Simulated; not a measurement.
# How the atoms sit in Ti₂O₃

Tistarite (Ti₂O₃), trigonal, space group R3̄c (No. 167), with a = 5.101 Å and c = 14.006 Å. The picture shows the structure after relaxing cell and atoms with PBE.

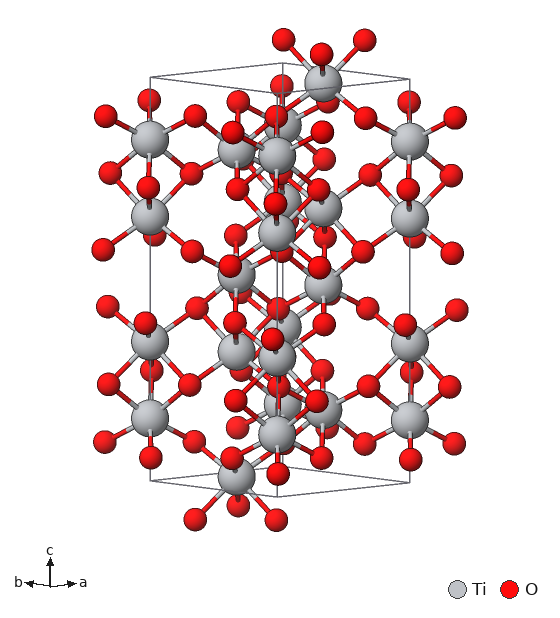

The frame is the conventional cell. Atoms beyond the cell are drawn where they complete the neighbours of those inside.

## Questions

1. By how many O atoms is Ti surrounded, and in which shape?
2. And seen from O: to which atoms is it bound?
3. Which formula do these two numbers give?

## Answers

1. Six O, at the corners of a distorted octahedron, 2.02–2.08 Å away.
2. To four Ti.
3. Each Ti has 6 bonds to O and each O has 4 to Ti, so there are 6/4 O for each Ti: Ti₂O₃.

Measured cost: 28 s on 8 threads of Arm Neoverse V2, shared host (cell relaxation, PBE, Ti2O3, 10 atoms, k-mesh 9×9×9, cutoff 420 eV).
